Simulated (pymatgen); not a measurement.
# ZnCu₂SiS₄: X-ray and neutron lines compared

ZnCu₂SiS₄, orthorhombic, space group Pmn2₁ (No. 31), a = 7.437 Å, b = 6.400 Å and c = 6.139 Å. The two patterns below are simulations from the same structure, for Cu Kα radiation (1.5418 Å) and neutrons of 1.225 Å (without magnetic scattering). The axis Q = 4π sin θ/λ doesn’t depend on the wavelength, so lines of the same planes stand at the same place.

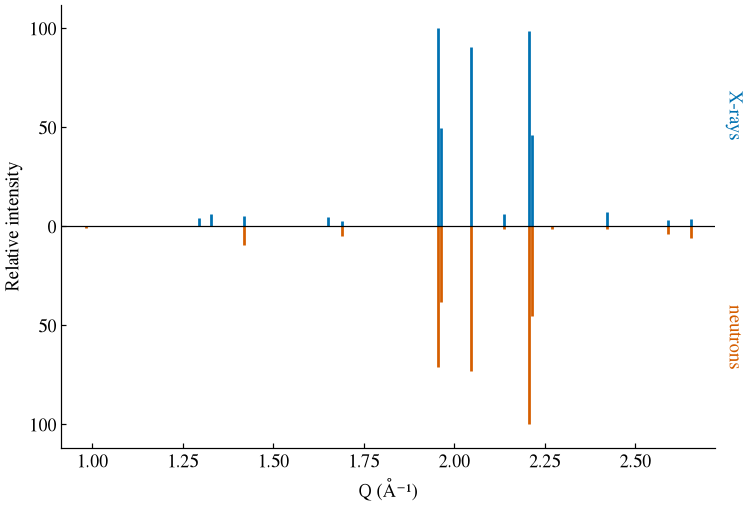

In the range that both cover, (210) (d = 3.215 Å) is the strongest line with X-rays and (211) (d = 2.848 Å) with neutrons. (210) goes from 100 % with X-rays to 71 % with neutrons. X-rays scatter from electrons, so Zn with 30 of them outweighs Si with 14, and the atoms' scattering falls off towards high Q. Neutrons scatter from nuclei, without such a fall-off, and with scattering lengths that have nothing to do with the number of electrons: 5.7 fm for Zn, 7.7 fm for Cu, 2.8 fm for S and 4.1 fm for Si. The X-ray pattern was computed with B factors of 0.4 to 0.5 Å², the neutron pattern with B factors of 0.6 to 1.0 Å². Both patterns are scaled to their strongest line in the range shown; lines under about 1 % are missing.

Wall times of the underlying runs (pymatgen, ZnCu2SiS4), all on 1 thread of Arm Neoverse V1, shared host:

| run | wall time |
| --- | --- |
| X-ray powder pattern | 1.4 s |
| neutron powder pattern | 1.4 s |
